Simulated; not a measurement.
# AlGaH8Si2: one molecule under many settings

Aim: run AlGaH8Si2 under a spread of inputs, and see what each costs and gives.

The runs use an electronic-structure code, Gaussian basis; the settings change from run to run.

### Step 1. The molecule

An earlier PBE0-D4 in a triple-zeta def2 set relaxation fixed the geometry.

SMILES `[AlH2][SiH2][SiH2][GaH2]`, 12 atoms, charge 0, spin multiplicity 1.

Atoms are counted from 1 here; the program's logs count them from 0.

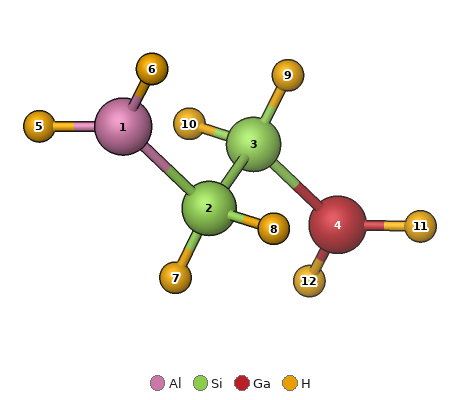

The structure; aluminium pink, silicon green, gallium red, hydrogen amber; atoms are numbered from 1 in the order of the file.

As a file:

```mol
AlGaH8Si2
  3D, bonds by distance, orders not assigned

 12 11  0  0  0  0  0  0  0  0999 V2000
   -2.4726    1.3956    0.9188 Al  0  0
   -1.0038    0.1718   -0.5943 Si  0  0
    1.0063   -0.1854    0.5799 Si  0  0
    2.4609   -1.3792   -0.9054 Ga  0  0
   -2.4312    2.9826    0.9563 H   0  0
   -3.3840    0.6044    1.9505 H   0  0
   -0.6636    0.9150   -1.8433 H   0  0
   -1.5272   -1.1670   -0.9966 H   0  0
    0.6793   -0.9388    1.8255 H   0  0
    1.5395    1.1471    0.9881 H   0  0
    2.4170   -2.9491   -0.9670 H   0  0
    3.3795   -0.5969   -1.9125 H   0  0
  1  2  8  0
  2  3  8  0
  3  4  8  0
  1  5  8  0
  1  6  8  0
  2  7  8  0
  2  8  8  0
  3  9  8  0
  3 10  8  0
  4 11  8  0
  4 12  8  0
M  END
```

### Step 2. r2SCAN50/aug-pcseg-2

This run has charge +1, multiplicity 2.

in.yaml

```yaml
crystal:
  periodic: [false, false, false]
  atoms:
    - {symbol: Al, position_ang: [-2.472577, 1.395550, 0.918814]}
    - {symbol: Si, position_ang: [-1.003798, 0.171802, -0.594265]}
    - {symbol: Si, position_ang: [1.006289, -0.185413, 0.579851]}
    - {symbol: Ga, position_ang: [2.460870, -1.379233, -0.905446]}
    - {symbol: H, position_ang: [-2.431169, 2.982615, 0.956339]}
    - {symbol: H, position_ang: [-3.384035, 0.604375, 1.950508]}
    - {symbol: H, position_ang: [-0.663588, 0.914987, -1.843258]}
    - {symbol: H, position_ang: [-1.527209, -1.167026, -0.996611]}
    - {symbol: H, position_ang: [0.679261, -0.938826, 1.825521]}
    - {symbol: H, position_ang: [1.539476, 1.147148, 0.988133]}
    - {symbol: H, position_ang: [2.417018, -2.949126, -0.967049]}
    - {symbol: H, position_ang: [3.379463, -0.596864, -1.912548]}
basis:
  gaussian: {orbitals: aug-pcseg-2}
total_charge: 1
magnetization: {spin_polarized: true, initial_magnetization: 1}
hamiltonian: {xc: {name: r2SCAN50}}
output: {forces: true}
```

Launch:

```sh
dft run in.yaml --threads 4 --pin off --events-out ev --progress --plain --max-ram 10444MiB
```

Standard output, shortened:

```text
Functional definition: r2SCAN50
  name "r2SCAN50"
  cite "Bursch, Neugebauer, Ehlert & Grimme, J. Chem. Phys. 156, 134105 (2022) doi:10.1063/5.0086040"
  cite "Furness, Kaplan, Ning, Perdew & Sun, J. Phys. Chem. Lett. 11, 8208 (2020) doi:10.1021/acs.jpclett.0c02405"
  cite "Furness, Kaplan, Ning, Perdew & Sun, J. Phys. Chem. Lett. 11, 9248 (2020) doi:10.1021/acs.jpclett.0c03077"
  parent r2scan
[...]
2054 factors; their error is unknown
[...]
mean field -74847.90581015 eV, -2750.6098047903 hartree, gradient 3.5e-5 eV, S^2 0.788218; 2 other end points of the search recorded, 0 dependent functions left out
[...]
reference -74847.90582863 eV, -2750.6098054692 hartree; 40, 39 occupied and 353, 354 virtual orbitals, 2054 factors
Total energy: -74847.90582863 eV, -2750.6098054692 hartree
Atom 0 at    -2.472577     1.395550     0.918814 Å, force    -0.836126     0.967164     1.530567 eV/Å
Atom 1 at    -1.003798     0.171802    -0.594265 Å, force     0.802129    -1.030553    -1.730938 eV/Å
Atom 2 at     1.006289    -0.185413     0.579851 Å, force    -0.708333     0.990687     1.738391 eV/Å
Atom 3 at     2.460870    -1.379233    -0.905446 Å, force     0.817534    -0.978360    -1.604265 eV/Å
Atom 4 at    -2.431169     2.982615     0.956339 Å, force     0.223019    -0.409714    -0.372762 eV/Å
Atom 5 at    -3.384035     0.604375     1.950508 Å, force     0.318839    -0.161090    -0.473146 eV/Å
Atom 6 at    -0.663588     0.914987    -1.843258 Å, force    -0.203108    -0.046158     0.323465 eV/Å
Atom 7 at    -1.527209    -1.167026    -0.996611 Å, force    -0.040650     0.345939     0.165303 eV/Å
Atom 8 at     0.679261    -0.938826     1.825521 Å, force     0.172383     0.063609    -0.327433 eV/Å
Atom 9 at     1.539476     1.147148     0.988133 Å, force     0.008946    -0.337797    -0.167701 eV/Å
Atom 10 at     2.417018    -2.949126    -0.967049 Å, force    -0.226829     0.422824     0.409675 eV/Å
Atom 11 at     3.379463    -0.596864    -1.912548 Å, force    -0.327805     0.173449     0.508842 eV/Å
Dipole moment:    -0.548165     0.290853     0.161220 e Å
```

Wall time 63 s (4 threads of Arm Neoverse V1, shared host); peak memory 2.5 GiB.

Largest force 2.168 eV/Å, ⟨S²⟩ 0.788.

### Step 3. revPBE/x2c-TZVPPall

Set apart from the defaults: unrestricted orbitals, coordinates scaled by 1.05, relativity set to none.

in.yaml

```yaml
crystal:
  periodic: [false, false, false]
  atoms:
    - {symbol: Al, position_ang: [-2.596206, 1.465328, 0.964755]}
    - {symbol: Si, position_ang: [-1.053988, 0.180392, -0.623978]}
    - {symbol: Si, position_ang: [1.056603, -0.194683, 0.608844]}
    - {symbol: Ga, position_ang: [2.583913, -1.448195, -0.950719]}
    - {symbol: H, position_ang: [-2.552727, 3.131746, 1.004156]}
    - {symbol: H, position_ang: [-3.553236, 0.634593, 2.048034]}
    - {symbol: H, position_ang: [-0.696767, 0.960736, -1.935421]}
    - {symbol: H, position_ang: [-1.603570, -1.225377, -1.046442]}
    - {symbol: H, position_ang: [0.713224, -0.985767, 1.916797]}
    - {symbol: H, position_ang: [1.616450, 1.204506, 1.037539]}
    - {symbol: H, position_ang: [2.537869, -3.096582, -1.015401]}
    - {symbol: H, position_ang: [3.548436, -0.626707, -2.008175]}
basis:
  gaussian: {orbitals: x2c-TZVPPall}
magnetization: {spin_polarized: true, initial_magnetization: 0}
hamiltonian: {xc: {name: revPBE}, pseudopotentials: {relativity: none}}
```

Same command.

Standard output, shortened:

```text
Functional definition: revPBE
  name "revPBE"
  cite "Zhang & Yang, Phys. Rev. Lett. 80, 890 (1998) doi:10.1103/PhysRevLett.80.890"
  cite "Perdew, Burke & Ernzerhof, Phys. Rev. Lett. 77, 3865 (1996) doi:10.1103/PhysRevLett.77.3865"
[...]
1705 factors; their error is unknown
[...]
mean field -74631.15102378 eV, -2742.6442133128 hartree, gradient 1.3e-5 eV, S^2 0.000000; 0 other end points of the search recorded, 0 dependent functions left out
reference -74631.15110261 eV, -2742.6442162097 hartree; 40, 40 occupied and 246, 246 virtual orbitals, 1705 factors
WARN: the results are in doubt because the basis set is contracted for relativity, which is off
Total energy: -74631.15110261 eV, -2742.6442162097 hartree
In doubt: the basis set is contracted for relativity, which is off
```

Wall time 5.5 s (4 threads of Arm Neoverse V1, shared host); peak memory 0.53 GiB.

⟨S²⟩ 0.000. The log holds a warning on this run.

### Step 4. RPBE/x2c-TZVPPall

Set apart from the defaults: D3(BJ) dispersion.

in.yaml

```yaml
crystal:
  periodic: [false, false, false]
  atoms:
    - {symbol: Al, position_ang: [-2.472577, 1.395550, 0.918814]}
    - {symbol: Si, position_ang: [-1.003798, 0.171802, -0.594265]}
    - {symbol: Si, position_ang: [1.006289, -0.185413, 0.579851]}
    - {symbol: Ga, position_ang: [2.460870, -1.379233, -0.905446]}
    - {symbol: H, position_ang: [-2.431169, 2.982615, 0.956339]}
    - {symbol: H, position_ang: [-3.384035, 0.604375, 1.950508]}
    - {symbol: H, position_ang: [-0.663588, 0.914987, -1.843258]}
    - {symbol: H, position_ang: [-1.527209, -1.167026, -0.996611]}
    - {symbol: H, position_ang: [0.679261, -0.938826, 1.825521]}
    - {symbol: H, position_ang: [1.539476, 1.147148, 0.988133]}
    - {symbol: H, position_ang: [2.417018, -2.949126, -0.967049]}
    - {symbol: H, position_ang: [3.379463, -0.596864, -1.912548]}
basis:
  gaussian: {orbitals: x2c-TZVPPall}
hamiltonian: {xc: {name: RPBE}, dispersion: d3bj}
```

Same command.

Standard output:

```text
Functional definition: RPBE
  name "RPBE"
  cite "Hammer, Hansen & Nørskov, Phys. Rev. B 59, 7413 (1999) doi:10.1103/PhysRevB.59.7413"
  cite "Perdew, Burke & Ernzerhof, Phys. Rev. Lett. 77, 3865 (1996) doi:10.1103/PhysRevLett.77.3865"
  parameter kappa = 0.804
  parameter beta = 0.06672455060314922
  exchange = rpbe_x(kappa = kappa, mu = beta*pi^2/3)
  correlation = pbe_c(beta = beta)
1705 factors; their error is unknown
mean field evaluation 1: about -75416.3868 eV, gradient 4.2e1 eV
mean field evaluation 2: about -75415.6359 eV, gradient 6.2e1 eV
mean field evaluation 4: about -75419.8667 eV, gradient 2.0e0 eV
mean field evaluation 8: about -75419.8787 eV, gradient 5.9e-2 eV
mean field evaluation 16: about -75419.8371 eV, gradient 4.1e-5 eV
mean field -75419.83707519 eV, -2771.6278911116 hartree, gradient 4.1e-5 eV, S^2 0.000000; 0 other end points of the search recorded, 0 dependent functions left out
reference -75419.83713761 eV, -2771.6278934054 hartree; 40, 40 occupied and 246, 246 virtual orbitals, 1705 factors
Total energy: -75421.77389980 eV, -2771.6990681031 hartree
Relativity: scalar
```

It took 3.2 s on 4 threads of Arm Neoverse V1, shared host; peak memory 0.46 GiB.

### Step 5. PBE0-DH/cc-pVTZ-DK

This run has relativity set to none.

in.yaml: that of step 4 with these lines changed.

```diff
@@ -16,3 +16,4 @@
 basis:
-  gaussian: {orbitals: x2c-TZVPPall}
-hamiltonian: {xc: {name: RPBE}, dispersion: d3bj}
+  gaussian: {orbitals: cc-pVTZ-DK}
+hamiltonian: {xc: {name: PBE0-DH}, pseudopotentials: {relativity: none}}
+output: {forces: true}
```

Launched as before.

Standard output, shortened:

```text
Functional definition: PBE0-DH
  name "PBE0-DH"
  cite "Brémond & Adamo, J. Chem. Phys. 135, 024106 (2011) doi:10.1063/1.3604569"
  cite "Perdew, Burke & Ernzerhof, Phys. Rev. Lett. 77, 3865 (1996) doi:10.1103/PhysRevLett.77.3865"
[...]
1512 factors; integrals over basis functions are off by at most 1.8e-3 eV
[...]
mean field -74529.50602859 eV, -2738.9088286369 hartree, gradient 2.8e-6 eV, S^2 0.000000; 0 other end points of the search recorded, 0 dependent functions left out
24 core orbitals not correlated: weight in the atoms' cores, before any rotation towards them, 0.999 or more for the frozen orbitals, at most 0.000 for the correlated occupied ones
reference -74529.50606159 eV, -2738.9088298500 hartree; 16, 16 occupied and 217, 217 virtual orbitals, 1512 factors
second order -17.32833534 eV of doubles, -0.00000000 eV of singles
[...]
WARN: the results are in doubt because the basis set is contracted for relativity, which is off
[...]
Atom 2 at     1.006289    -0.185413     0.579851 Å, force     0.329120    -0.227360    -0.230782 eV/Å
Atom 3 at     2.460870    -1.379233    -0.905446 Å, force    -0.293700     0.202071     0.206094 eV/Å
Atom 4 at    -2.431169     2.982615     0.956339 Å, force    -0.004450    -0.037992     0.004129 eV/Å
Atom 5 at    -3.384035     0.604375     1.950508 Å, force     0.017765     0.022397    -0.020706 eV/Å
Atom 6 at    -0.663588     0.914987    -1.843258 Å, force    -0.016897    -0.029180     0.038921 eV/Å
Atom 7 at    -1.527209    -1.167026    -0.996611 Å, force     0.016275     0.048942     0.008231 eV/Å
Atom 8 at     0.679261    -0.938826     1.825521 Å, force     0.006832     0.047467    -0.033560 eV/Å
Atom 9 at     1.539476     1.147148     0.988133 Å, force    -0.033090    -0.048656     0.004355 eV/Å
Atom 10 at     2.417018    -2.949126    -0.967049 Å, force    -0.065645    -0.139939     0.089047 eV/Å
Atom 11 at     3.379463    -0.596864    -1.912548 Å, force     0.060891     0.165397    -0.034134 eV/Å
Dipole moment:    -0.023004     0.009193     0.001101 e Å
In doubt: the basis set is contracted for relativity, which is off
```

Wall time 20 s (4 threads of Arm Neoverse V1, shared host); peak memory 0.86 GiB.

Largest force 0.462 eV/Å, dipole 0.12 D. The log holds a warning on this run.

### Step 6. B3LYP5/cc-pVTZ

This run has a point charge of 0.50 e beside it.

in.yaml: that of step 5 with these lines changed.

```diff
@@ -16,4 +16,4 @@
 basis:
-  gaussian: {orbitals: cc-pVTZ-DK}
-hamiltonian: {xc: {name: PBE0-DH}, pseudopotentials: {relativity: none}}
+  gaussian: {orbitals: cc-pVTZ, point_charges: [{charge: 0.50, position_ang: [6.600, 0.995, 0.900]}]}
+hamiltonian: {xc: {name: B3LYP5}}
 output: {forces: true}
```

Launched as before.

Standard output, shortened:

```text
Functional definition: B3LYP5
  name "B3LYP5"
  cite "Stephens, Devlin, Chabalowski & Frisch, J. Phys. Chem. 98, 11623 (1994) doi:10.1021/j100096a001"
  cite "Becke, Phys. Rev. A 38, 3098 (1988) doi:10.1103/PhysRevA.38.3098"
  cite "Lee, Yang & Parr, Phys. Rev. B 37, 785 (1988) doi:10.1103/PhysRevB.37.785"
  cite "Vosko, Wilk & Nusair, Can. J. Phys. 58, 1200 (1980) doi:10.1139/p80-159"
[...]
1725 factors; their error is unknown
[...]
mean field -74856.42017452 eV, -2750.9227019096 hartree, gradient 3.2e-5 eV, S^2 0.000000; 0 other end points of the search recorded, 0 dependent functions left out
[...]
reference -74856.42055223 eV, -2750.9227157902 hartree; 40, 40 occupied and 217, 217 virtual orbitals, 1725 factors
Total energy: -74856.42055223 eV, -2750.9227157902 hartree
Atom 0 at    -2.472577     1.395550     0.918814 Å, force    -0.192286     0.116424     0.129241 eV/Å
[...]
Atom 2 at     1.006289    -0.185413     0.579851 Å, force     0.050544    -0.003156     0.158399 eV/Å
Atom 3 at     2.460870    -1.379233    -0.905446 Å, force    -0.037366    -0.156601    -0.013815 eV/Å
Atom 4 at    -2.431169     2.982615     0.956339 Å, force     0.019873    -0.049402    -0.010445 eV/Å
Atom 5 at    -3.384035     0.604375     1.950508 Å, force     0.041768     0.014956    -0.039891 eV/Å
Atom 6 at    -0.663588     0.914987    -1.843258 Å, force     0.004463    -0.022352     0.019324 eV/Å
Atom 7 at    -1.527209    -1.167026    -0.996611 Å, force     0.032384     0.029584     0.006362 eV/Å
Atom 8 at     0.679261    -0.938826     1.825521 Å, force     0.051770     0.023277    -0.016719 eV/Å
Atom 9 at     1.539476     1.147148     0.988133 Å, force     0.030302    -0.000630     0.019755 eV/Å
Atom 10 at     2.417018    -2.949126    -0.967049 Å, force     0.032686     0.019703    -0.032343 eV/Å
Atom 11 at     3.379463    -0.596864    -1.912548 Å, force     0.105639     0.030203    -0.020196 eV/Å
Dipole moment:    -0.280342     0.011555    -0.002117 e Å
```

Wall time 6.5 s (4 threads of Arm Neoverse V1, shared host); peak memory 0.9 GiB.

Largest force 0.259 eV/Å, dipole 1.35 D.

(Continued in part 2 of 2.)
